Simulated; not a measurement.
Run report: CH7OSbSi, single-point calculation

System: CH7OSbSi.
Method: RKS r2SCAN/x2c-TZVPPall.

Some settings of this run were made unusual or wrong on purpose. The geometry comes from this level: PBE0-D4/def2-TZVP.

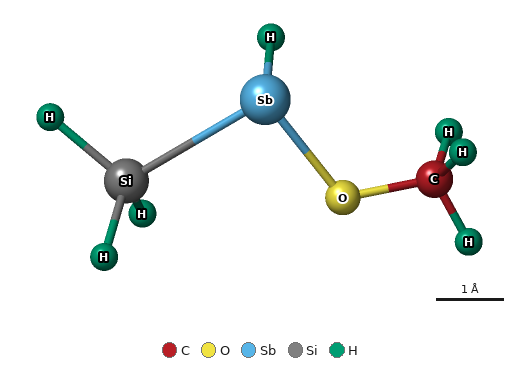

*The structure as given in the input (ball-and-stick view, seen on its broad side). Sticks mark near contacts.*

### Input
```yaml
crystal:
  periodic: [false, false, false]
  atoms:
    - {symbol: C, position_ang: [0.765106, 2.061067, -0.589515]}
    - {symbol: O, position_ang: [0.683821, 0.787724, -0.001985]}
    - {symbol: Sb, position_ang: [-1.081406, 0.233774, 0.706009]}
    - {symbol: Si, position_ang: [-0.326145, -2.232630, 0.737344]}
    - {symbol: H, position_ang: [0.213062, 2.113568, -1.538351]}
    - {symbol: H, position_ang: [0.388545, 2.857743, 0.068088]}
    - {symbol: H, position_ang: [1.818410, 2.268204, -0.798577]}
    - {symbol: H, position_ang: [-1.818363, -0.013112, -0.834256]}
    - {symbol: H, position_ang: [0.342773, -2.593172, -0.537677]}
    - {symbol: H, position_ang: [0.606539, -2.450316, 1.873429]}
    - {symbol: H, position_ang: [-1.527042, -3.089852, 0.936092]}
basis:
  gaussian: {orbitals: x2c-TZVPPall, final_grid: {core_spheres: 1, valence_spheres: 1, degree: 1}}
hamiltonian: {xc: {name: r2SCAN}}
scf: {lower_state_search: off}
```

Machine: 4 threads of Arm Neoverse V1, 23 GiB of memory available, shared host.

Command:
```bash
dft run in.yaml --threads 4 --pin off --events-out ev --progress --plain --max-ram 10444MiB
```

### What the program printed
```
Functional definition: r2SCAN
  name "r2SCAN"
  cite "Furness, Kaplan, Ning, Perdew & Sun, J. Phys. Chem. Lett. 11, 8208 (2020) doi:10.1021/acs.jpclett.0c02405"
  cite "Furness, Kaplan, Ning, Perdew & Sun, J. Phys. Chem. Lett. 11, 9248 (2020) doi:10.1021/acs.jpclett.0c03077"
  parent r2scan
  parameter k0 = 0.174
  parameter k1 = 0.065
  parameter a1 = 4.9479
  exchange = r2scan_x(k0 = k0, k1 = k1, a1 = a1)
  correlation = r2scan_c
these checks for a lower state are left out or cut short: stability, starts, cluster_reference, orbital_swaps, neighbouring_geometries, increment
1529 factors; their error is unknown
mean field evaluation 1: about -187440.0031 eV, gradient 6.1e1 eV
mean field evaluation 2: about -187349.9436 eV, gradient 1.9e2 eV
mean field evaluation 4: about -187447.4917 eV, gradient 1.6e1 eV
mean field evaluation 8: about -187428.1451 eV, gradient 5.2e2 eV
mean field evaluation 16: about -187799.8617 eV, gradient 2.1e2 eV
mean field evaluation 32: about -188105.1750 eV, gradient 2.5e-6 eV
a density is far from that of the atoms, so the factors are made again for it
2556 factors; integrals over basis functions are off by at most 1.5e-4 eV
mean field -188105.07692146 eV, -6912.7340746630 hartree, gradient 6.9e-6 eV, S^2 0.000000; 0 other end points of the search recorded, 0 dependent functions left out
reference -188105.07701132 eV, -6912.7340779654 hartree; 43, 43 occupied and 219, 219 virtual orbitals, 2556 factors
Total energy: -188105.07701132 eV, -6912.7340779654 hartree
Relativity: scalar
Checks for a lower state left out: stability, starts, cluster_reference, orbital_swaps, neighbouring_geometries, increment
```

### What the run reported

```json
{"quantity": "outcome", "value": "converged"}
{"quantity": "total energy", "value": "−188105.0770 eV"}
{"quantity": "wall time", "value": "27 s (CPU time 98 s)"}
{"quantity": "peak memory", "value": "0.83 GiB"}
```

### What went wrong

The input was spoiled on purpose: grid. The run converged all the same; its numbers are those of the faulty input and shouldn't be used.
